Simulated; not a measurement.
Run report: TiAl2, single-point calculation

- system: TiAl2 (Cmmm, 6 atoms in the cell)
- method: DFT PBE, scalar-relativistic, plane waves, PAW, PAW set soft_1, no spin polarisation

The structure derives from an entry of the Crystallography Open Database.

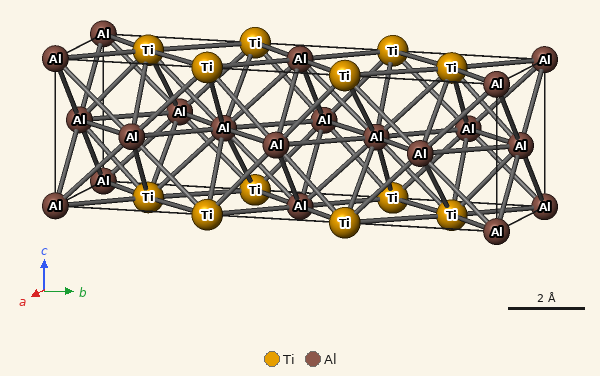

The structure as given in the input (ball-and-stick view of the cell 2 times as large as that of the calculation, set on its symmetry axes, seen slightly off an axis). An atom can appear more than once, as a periodic image. Near neighbours in the periodic cell (some may lie outside the picture): Ti has 10 Al at 2.74 to 2.88 Å and 2 Ti at 3.04 Å; Al has 8 Al at 2.79 to 2.90 Å and 4 Ti at 2.74 to 2.76 Å; Al has 6 Al at 2.74 to 2.90 Å and 6 Ti at 2.80 to 2.88 Å.

### Key numbers

- outcome: converged
- space group (tolerance 0.01 Å): Cmmm (65)
- electrons treated: 36
- free energy: −7151.9159 eV
- Fermi energy: 10.226 eV
- gap on the k-point mesh: none (metallic)
- pressure: −0.02 GPa
- largest force (length of the vector): 0.059 eV/Å
- hardware: 4 threads of Intel Xeon (Sapphire Rapids), 192 GiB of memory available, shared host
- wall time: 21 s (CPU time 77 s)
- peak memory: 1 GiB

### The input
```yaml
crystal:
  lattice:
    - [1.9841267485, -6.1283857678, 0.0]
    - [1.9841267485, 6.1283857678, 0.0]
    - [0.0, 0.0, 3.9366578007]
  atoms:
    - { symbol: Ti, position: [0.6560238671, 0.3439761329, 0.0] }
    - { symbol: Ti, position: [0.3439761329, 0.6560238671, 0.0] }
    - { symbol: Al, position: [0.0, 0.0, 0.0] }
    - { symbol: Al, position: [0.8270925779, 0.1729074221, 0.5] }
    - { symbol: Al, position: [0.1729074221, 0.8270925779, 0.5] }
    - { symbol: Al, position: [0.5, 0.5, 0.5] }
basis:
  ecutwfc: 520.0
kpoints:
  mp_grid: { grid: [12, 12, 12] }
hamiltonian:
  xc: pbe
  pseudopotentials: { kind: paw, paw: { folder: soft_1 } }
scf:
  occupations: { method: gaussian, width: 0.15 }
output:
  forces: true
  stress: true
  eigenvalues: true
  write_density: true
  write_potential: true
  elf: true
  volumetric_format: npy
```

Launched with:
```bash
dft run input.yaml --threads 4 --pin off --max-ram 8192MiB --backend cpu --events-out ev --progress --plain --runs-dir out
```

### What the program printed
```
Engine: dft, x86_64-unknown-linux-gnu
Pseudopotentials: kind: paw
Pseudopotential: Ti, paw, valence charge 12, recommended cutoff 420 eV (normal), [file]
Pseudopotential: Al, paw, valence charge 3, recommended cutoff 420 eV (normal), [file]
Functional definition: PBE
  parameter kappa = 0.804
  parameter beta = 0.06672455060314922
  exchange = pbe_x(kappa = kappa, mu = beta*pi^2/3)
  correlation = pbe_c(beta = beta)
Crystal: 6 atoms, lattice volume = 95.736 Å³
Basis set: ecut = 520 eV, 2587 PW (Γ), exchange–correlation on 96×96×60 points (8 copies of the dense FFT grid, shifted against one another)
Bands: 24, of which v1, the nominal top of the filled ones, is band 18 counted from 1 (17 counted from 0)
Symmetry: 8 space group operations
Space group: Cmmm (ITA 65), of the structure as read, at distance tolerance 4.6e-5 Å
k-points: 301 of 1728
Non-local potential: Ti, projectors of the file, l = 0: 3, l = 1: 2, l = 2: 3, l = 3: 1
Non-local potential: Al, projectors of the file, l = 0: 2, l = 1: 2, l = 2: 1
PAW form: soft (Blöchl's): semilocal exchange-correlation on the pseudo side does not see the compensation charge
PAW one-centre angular grid: Ti, 590 points (default); XC on 64 Gauss nodes
PAW one-centre angular grid: Al, 110 points (default); XC on 64 Gauss nodes
Initial density: superposition of atomic densities (chi_scale 0.1, normalization cell, long waves kept (reshape's long-wave potential 0.00 eV rms))
Initial wavefunctions: pseudopotential atomic-orbital guess
Functional: x = pbe(κ = 0.804, μ = 0.2195149727645171), c = pbe(β = 0.06672455060314922)
SCF iter   1: F=—  HF=-7152.447803 eV  |F-HF|=—  |Δ(HF+E_count)|=         —  Δρ=3.37e-2  dr2=1.39e0  ethr=3.10e-3  ⟨swp⟩=5.9  Hψ=32236  notcnv=0
preconditioner: auto → Kerker (q_TF=auto, 2.318 Å⁻¹)  [metal: Δε(μ)=0.009 eV  Ē_g=4.800 eV  σ=0.150 eV  W_gap=0.03  n_scr=26 (ndim 8)  ℏωp=17.0 eV  f_vac=0.000  D(μ)=2.66/eV (n_scr^D=18)]
SCF iter   2: F=—  HF=-7152.154826 eV  |F-HF|=—  |Δ(HF+E_count)|=   2.93e-1  Δρ=2.00e-2  dr2=6.12e-1  ethr=3.10e-3  ⟨swp⟩=2.0  Hψ=11048  notcnv=0  defer=242
SCF iter   3: F=—  HF=-7151.923602 eV  |F-HF|=—  |Δ(HF+E_count)|=   2.31e-1  Δρ=3.76e-3  dr2=1.91e-2  ethr=1.70e-3  ⟨swp⟩=2.1  Hψ=10976  notcnv=0  defer=243
SCF iter   4: F=—  HF=-7151.915995 eV  |F-HF|=—  |Δ(HF+E_count)|=   7.61e-3  Δρ=8.44e-4  dr2=4.21e-4  ethr=5.31e-5  ⟨swp⟩=2.1  Hψ=11219  notcnv=0  defer=234
SCF iter   5: F=—  HF=-7151.915950 eV  |F-HF|=—  |Δ(HF+E_count)|=   4.53e-5  Δρ=2.05e-4  dr2=4.89e-5  ethr=1.17e-6  ⟨swp⟩=2.1  Hψ=10042  notcnv=0  defer=234
SCF iter   6: F=—  HF=-7151.915892 eV  |F-HF|=—  |Δ(HF+E_count)|=   5.74e-5  Δρ=3.83e-5  dr2=1.28e-6  ethr=1.36e-7  ⟨swp⟩=2.3  Hψ=9968  notcnv=0  defer=231
SCF iter   7: F=—  HF=-7151.915892 eV  |F-HF|=—  |Δ(HF+E_count)|=   1.11e-7  Δρ=9.99e-6  dr2=1.03e-7  ethr=2.78e-10  ⟨swp⟩=11.2  Hψ=47023  notcnv=0
SCF iter   8: F=-7151.915892 eV  HF=-7151.915892 eV  |F-HF|=1.54e-9  |Δ(HF+E_count)|=   1.29e-8  Δρ=1.78e-6  dr2=2.47e-9  ethr=2.78e-10  ⟨swp⟩=6.6  Hψ=34252  notcnv=0
SCF 1 converged in 8 iterations: F = -7151.915892 eV  dr2 = 2.47e-9
  greatest PAW one-centre occupation: 0.999 electrons in one spin orbital (limit 2), on the Ti atom at site 1 (counted from 0), in its partial waves of l = 0
SCF converged after 8 iterations
Free energy (F): -7151.915892 eV
Harris-Foulkes:  -7151.915892 eV  (|F-HF|=1.54e-9)
Internal energy: -7151.884766 eV  (E = F + TS)
E sigma→0 (E₀):  -7151.900329 eV
Entropy (-TS):   -0.031126 eV (-5.188 meV/atom)
Fermi energy:    10.226033 eV
--- Per-component energies (eV) ---
  E_band       = -322.871174
  E_kinetic    = 654.870873
  E_local      = -2457.636036  (includes V_loc(G=0)·N_el)
  E_nonlocal   = 163.614931
  E_hartree    = 1044.111132
  E_xc         = -384.744929
  E_vxc        = -409.816926  (∫ρ·V_xc dr)
  E_paw        = -3963.002217  (= ΣΔE_a)
  E_vpaw       = -362.127882  (= ΣTr[D̂ρ^β])
  E_aug_tail   = -0.000052  (compensation charges beyond the density's cutoff)
  E_ewald      = -2209.098468
  E_smearing   = -0.031126  (= −TS)
  E_closure    = 0.000000  (closes the sum)
  Σ components = -7151.915892   (vs F -7151.915892, Δ=0.00e0)
--- Forces (eV/Å), atoms counted from 1 ---
  atom   1  Ti     0.00000000     0.05862450     0.00000000
  atom   2  Ti    -0.00000000    -0.05862450     0.00000000
  atom   3  Al     0.00000000     0.00000000     0.00000000
  atom   4  Al     0.00000000     0.01407081     0.00000000
  atom   5  Al    -0.00000000    -0.01407081     0.00000000
  atom   6  Al     0.00000000    -0.00000000     0.00000000
  max |Σ_I F_I| component: 6.94e-18 eV/Å
--- Stress (GPa, compression-positive) ---
       -1.040994      -0.000000       0.000000
       -0.000000      -1.184175      -0.000000
        0.000000      -0.000000       2.170074
  P = ⅓ Tr σ = -0.0184 GPa (-0.184 kbar)
--- Band table (eV; the first three rows and the last of 301) ---
  k-point 0: bands = ["-46.4821", "-46.4576", "-22.8294", "-22.8015", "-22.8002", "-22.7884", "-22.7045", "-22.6616", "0.2248", "4.1436", "4.2446", "8.0905", "8.4821", "8.5168", "8.5738", "9.6024", "9.6795", "9.6797", "10.6077", "10.8378", "10.9814", "11.1705", "11.1936", "13.2221"]
  k-point 1: bands = ["-46.4820", "-46.4576", "-22.8308", "-22.8027", "-22.8001", "-22.7882", "-22.7044", "-22.6615", "0.2932", "4.1795", "4.3085", "7.4913", "8.5155", "8.5172", "8.7272", "9.5276", "9.5788", "10.0063", "10.3662", "10.7480", "11.1101", "11.2030", "11.3923", "13.3258"]
  k-point 2: bands = ["-46.4818", "-46.4574", "-22.8348", "-22.8060", "-22.7996", "-22.7880", "-22.7042", "-22.6613", "0.4967", "4.2795", "4.4974", "6.5323", "8.4603", "8.6202", "8.6551", "9.3061", "9.5922", "10.2151", "10.4479", "10.5779", "10.8974", "11.2719", "12.0444", "13.1815"]
  k-point 300: bands = ["-46.4806", "-46.4575", "-22.8493", "-22.8213", "-22.7878", "-22.7839", "-22.7021", "-22.6743", "2.7188", "3.3475", "3.5547", "5.4098", "8.0285", "8.1530", "8.1991", "9.3772", "10.1851", "10.9271", "11.2415", "11.5389", "11.7882", "11.8637", "11.8986", "12.2290"]
```

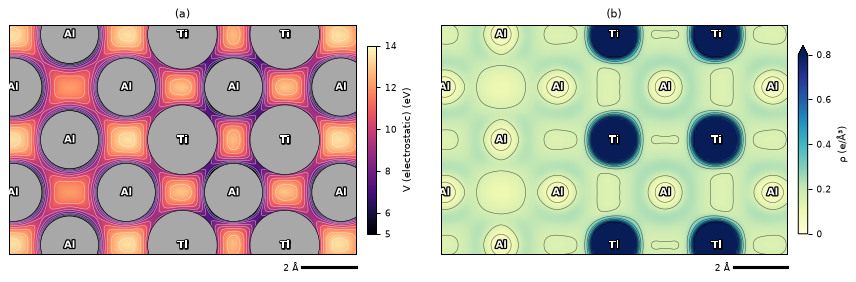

(a) electrostatic potential energy of an electron; (b) valence pseudo-density on the (100) plane of the conventional cell. Grey discs, where drawn, cover atomic cores. The section cuts through Ti and Al sites. Ti–Al (2.74 Å): ρ is about 0.22 e/Å³ halfway. Ti–Al (2.88 Å): the density is about 0.2 e/Å³ at the midpoint. Al–Al (2.89 Å): ρ is about 0.21 e/Å³ halfway. Away from the nuclei the density in this plane falls to 0.1 e/Å³ at its lowest. Outside the cores the potential energy rises away from the atoms and is highest about 1.9 Å from the nearest atoms; outside the discs it spans about 8 eV, and its zero is arbitrary. In a PAW calculation such maps are meaningful between the atoms, not at the nuclei.

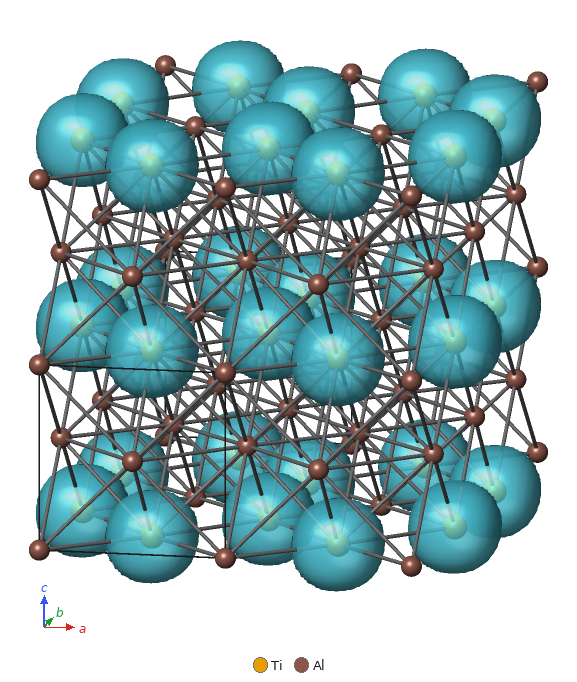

Isosurface of the valence electron density at 0.4 e/Å³ (cyan), seen slightly off an axis. Sticks mark near contacts. The outline is the cell set on symmetry axes. At this value the density breaks into separate islands; it holds about 50 % of the electrons treated as valence (semicore included). It is pinched off along the Al–Al (2.74 Å), Ti–Al (2.74 Å), Ti–Ti (3.04 Å) and Al–Al (2.79 Å) contacts. On the grid the lowest density along these lines, outside the cores, is 0.23 e/Å³ (Al–Al, 2.74 Å), 0.22 e/Å³ (Ti–Al, 2.74 Å), 0.19 e/Å³ (Ti–Ti, 3.04 Å) and 0.23 e/Å³ (Al–Al, 2.79 Å).

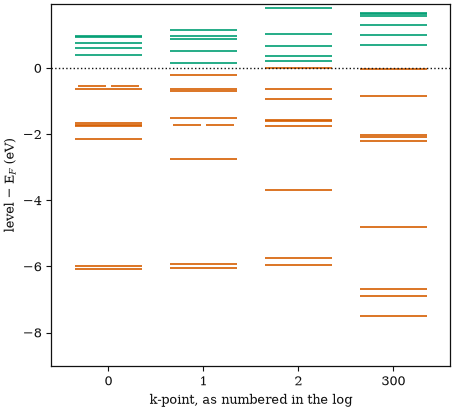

Kohn–Sham levels near the Fermi level (dotted) at the few k-points that the log prints; levels within 0.02 eV of each other stand side by side. The system is metallic on the full mesh.
